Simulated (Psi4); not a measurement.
# C3H6O (acetone): wB97X/cc-pVDZ

Aim: the vertical ionisation energy of C3H6O (acetone) at wB97X/cc-pVDZ, from 2 runs. 

The calculation is run with Psi4 1.11.

1 further run of the same task is left out (set aside as unsound or not needed).

**What was measured.**

From NIST CCCBDB, for the gas: dipole moment 2.88 D.

The runs below are set against these values where they give the same quantity.

### 1 The molecule

The species is C3H6O (10 atoms), meant as a singlet with charge 0. As SMILES, `CC(C)=O`. Geometry: relaxed at PBE0-D4/def2-TZVP.

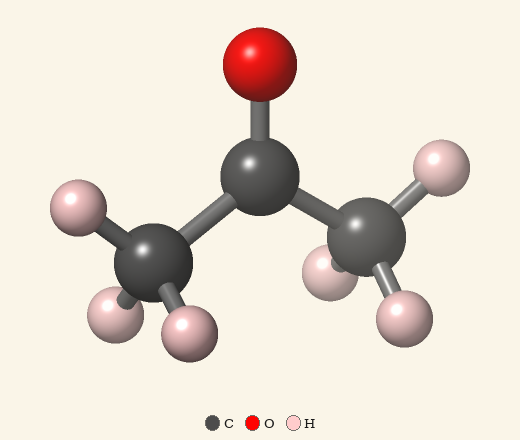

The structure, seen from a chosen angle (carbon dark grey, oxygen red, hydrogen pink).

### 2 A single-point energy at wB97X/cc-pVDZ

run.py reads:

```python
import numpy as np
from ase.calculators.psi4 import Psi4
from ase import Atoms

a = Atoms(['C', 'C', 'C', 'O', 'H', 'H', 'H', 'H', 'H', 'H'], positions=[
    [-0.763500, 0.843700, -0.605500],
    [0.498000, 0.046700, -0.400600],
    [0.525100, -0.866200, 0.797100],
    [1.435000, 0.134800, -1.154100],
    [-1.637300, 0.186500, -0.611300],
    [-0.898500, 1.540800, 0.227000],
    [-0.707800, 1.399400, -1.539600],
    [-0.233900, -1.646100, 0.683600],
    [1.506700, -1.325600, 0.895800],
    [0.276100, -0.314000, 1.707400],
])
calc = Psi4(atoms=a, method='wb97x', basis='cc-pVDZ', memory='1600MB', num_threads=1, charge=0, multiplicity=1, label='c3h6o')
calc.psi4.set_options({'puream': True, 'e_convergence': 1e-09, 'd_convergence': 1e-08, 'scf_type': 'pk', 'dft_radial_points': 99, 'dft_spherical_points': 590})
a.calc = calc

print(f'energy: {a.get_potential_energy():.6f} eV')
```

On the command line:

```sh
python run.py
```

c3h6o.dat:

```text
[...]
  Running in c1 symmetry.
[...]
  Nuclear repulsion =  119.918713603368218
[...]
  Multiplicity = 1
[...]
  Nalpha       = 16
  Nbeta        = 16
[...]
    Number of basis functions: 86
[...]
   @RKS iter   1:  -192.92443642148564   -5.58169e-01   7.25434e-03 DIIS/ADIIS
[...]
   @RKS iter  11:  -193.11294239866044   -9.66338e-12   7.69698e-09 DIIS
[...]
    Orbital Energies [Eh]
    ---------------------
    Doubly Occupied:
       1A    -19.193933     2A    -10.357842     3A    -10.273183
       4A    -10.273150     5A     -1.169197     6A     -0.901789
       7A     -0.840125     8A     -0.647809     9A     -0.573954
      10A     -0.573063    11A     -0.561663    12A     -0.507794
      13A     -0.500241    14A     -0.482612    15A     -0.450949
      16A     -0.346031
[...]
  @RKS Final Energy:  -193.11294239866044
   => Energetics <=
    Nuclear Repulsion Energy =            119.9187136033682179
    One-Electron Energy =                -498.3394522618797851
    Two-Electron Energy =                 204.0606593953995116
    DFT Exchange-Correlation Energy =     -18.7528631355483490
    Empirical Dispersion Energy =           0.0000000000000000
    VV10 Nonlocal Energy =                  0.0000000000000000
    Total Energy =                       -193.1129423986604365
[...]
 Multipole Moments:
 ------------------------------------------------------------------------------------
     Multipole            Electronic (a.u.)      Nuclear  (a.u.)        Total (a.u.)
 ------------------------------------------------------------------------------------
 L = 1.  Multiply by 2.5417464519 to convert [e a0] to [Debye]
 Dipole X            :          3.0938453           -3.9445644           -0.8507191
 Dipole Y            :          0.2903521           -0.3701609           -0.0798087
 Dipole Z            :         -2.4883326            3.1726176            0.6842851
 Magnitude           :                                                    1.0946865
[...]
```

The script printed:

```text
energy: -5254.870822 eV
```

Run time: 20 s. Hardware: 1 thread of Intel Xeon 6975P-C (Granite Rapids), shared host; peak memory 1.1 GiB.

### 3 The doublet cation: energy and forces at U-wB97X/cc-pVDZ

job.dat reads:

```
memory 1600 mb

molecule m {
  1 2
  C     -1.44280590     1.59436193    -1.14422917
  C      0.94108361     0.08825021    -0.75702429
  C      0.99229519    -1.63688077     1.50630069
  O      2.71175699     0.25473508    -2.18093292
  H     -3.09404858     0.35243392    -1.15518958
  H     -1.69791892     2.91169001     0.42896783
  H     -1.33754815     2.64448274    -2.90942234
  H     -0.44200694    -3.11067817     1.29181678
  H      2.84725035    -2.50502095     1.69281666
  H      0.52175338    -0.59337400     3.22651839
  units bohr
  symmetry c1
}

set reference uks
set puream true
set e_convergence 1e-09
set d_convergence 1e-08
set scf_type pk
set dft_radial_points 99
set dft_spherical_points 590
set maxiter 200

E, wfn = gradient('wb97x/cc-pVDZ', return_wfn=True)
oeprop(wfn, 'WIBERG_LOWDIN_INDICES', 'QUADRUPOLE', 'MULLIKEN_CHARGES', title='WB97X')
```

On the command line:

```sh
psi4 -n 1 job.dat job.out
```

job.out (excerpt; [...] marks lines left out):

```text
[...]
  Running in c1 symmetry.
[...]
  Nuclear repulsion =  119.918713671535627
[...]
  Multiplicity = 2
[...]
  Nalpha       = 16
  Nbeta        = 15
[...]
    Number of basis functions: 86
[...]
   @UKS iter   1:  -192.66815917916711   -3.01892e-01   4.84428e-03 DIIS/ADIIS
[...]
   @UKS iter  14:  -192.76270010917065   -4.54747e-12   7.75543e-09 DIIS
[...]
   @S^2 Observed:                7.575649867E-01
[...]
  @UKS Final Energy:  -192.76270010917065
   => Energetics <=
    Nuclear Repulsion Energy =            119.9187136715356274
    One-Electron Energy =                -489.2946111318536282
    Two-Electron Energy =                 195.1678238711394329
    DFT Exchange-Correlation Energy =     -18.5546265199920590
    Empirical Dispersion Energy =           0.0000000000000000
    VV10 Nonlocal Energy =                  0.0000000000000000
    Total Energy =                       -192.7627001091706518
[...]
  -Total Gradient:
     Atom            X                  Y                   Z
    ------   -----------------  -----------------  -----------------
       1        0.002859324670    -0.010904658056     0.013766857237
       2        0.015749838078     0.001473723587    -0.012684222439
       3       -0.013971526048     0.009834033062    -0.004802403649
       4        0.000502406933     0.000052804540    -0.000404942481
       5       -0.000640048486     0.008579106233    -0.000189464179
       6       -0.005630025387    -0.001656148679    -0.006172026317
       7        0.000587622269    -0.003463561539     0.004899478674
       8        0.004642126249     0.001556823196     0.006963901157
       9       -0.005063171337     0.003066493942    -0.001314404328
      10        0.001013735184    -0.008533424073    -0.000102876411
[...]
 Multipole Moments:
[...]
  Mulliken Charges: (a.u.)
   Center  Symbol    Alpha    Beta     Spin     Total
       1     C     3.07966  2.94490  0.13476 -0.02456
       2     C     2.95120  3.02854 -0.07734  0.02026
       3     C     3.07965  2.94489  0.13477 -0.02454
       4     O     4.32265  3.51212  0.81052  0.16523
       5     H     0.42745  0.42660  0.00084  0.14595
       6     H     0.42368  0.42402 -0.00033  0.15230
       7     H     0.43228  0.43415 -0.00187  0.13357
       8     H     0.42371  0.42404 -0.00032  0.15225
       9     H     0.43230  0.43416 -0.00186  0.13354
      10     H     0.42741  0.42658  0.00083  0.14601
[...]
```

Run time: 39 s. Hardware: 1 thread of Intel Xeon 6975P-C (Granite Rapids), shared host; peak memory 1 GiB.

### 4 What came out

At wB97X/cc-pVDZ:

| quantity | value |
| --- | --- |
| singlet C3H6O: total energy | -193.11294 Eh |
| singlet C3H6O: dipole moment | 2.78 D |
| singlet C3H6O: HOMO energy | -9.42 eV |
| singlet C3H6O: LUMO energy | 2.35 eV |
| singlet C3H6O: HOMO–LUMO gap | 11.77 eV |
| doublet cation: total energy | -192.76270 Eh |
| doublet cation: HOMO energy (highest over α and β) | -18.98 eV |
| doublet cation: LUMO energy (lowest over α and β) | -9.59 eV |
| doublet cation: ⟨S²⟩ | 0.758 |
| doublet cation: largest force on an atom | 1.043 eV/Å |
| vertical ionisation energy (to the doublet cation) | 9.531 eV |

In words: The vertical ionisation energy comes to 9.53 eV (220 kcal/mol). The negative HOMO energy of the first species, 9.42 eV, lies 0.11 eV below that difference. At wB97X/cc-pVDZ: The measured dipole moment is 2.88 D (NIST CCCBDB); the computed value is 0.10 D (3 %) too low.
